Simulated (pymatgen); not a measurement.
# Reading strain from powder lines: MgTi₂S₄

MgTi₂S₄, orthorhombic, space group Imma (No. 74), with a = 7.130 Å, b = 7.134 Å and c = 9.967 Å (computed by DFT). Kinematic patterns for Mo Kα radiation (0.7107 Å), computed for this cell and for copies with all axes scaled by +0.5 % and +1.0 %.

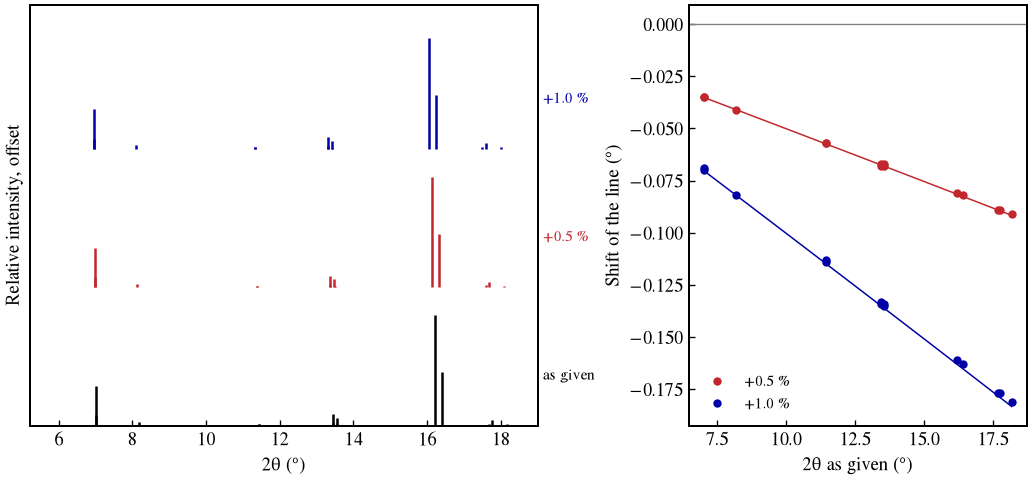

When every axis grows by 1.0 %, (011) at 7.02° moves by −0.07° and (222) at 18.18° by −0.18°. Differentiating Bragg's law gives Δ(2θ) = −2 tan θ · Δd/d (the curves on the right), so the same strain shifts lines at high angles most. That's why lattice constants are best taken from them. The run says nothing on whether this crystal structure is the stable one.

What the underlying runs cost (pymatgen, X-ray powder pattern, MgTi2S4): 2 runs, 1.2 s each, on 1 thread of Arm Neoverse V2, shared host.
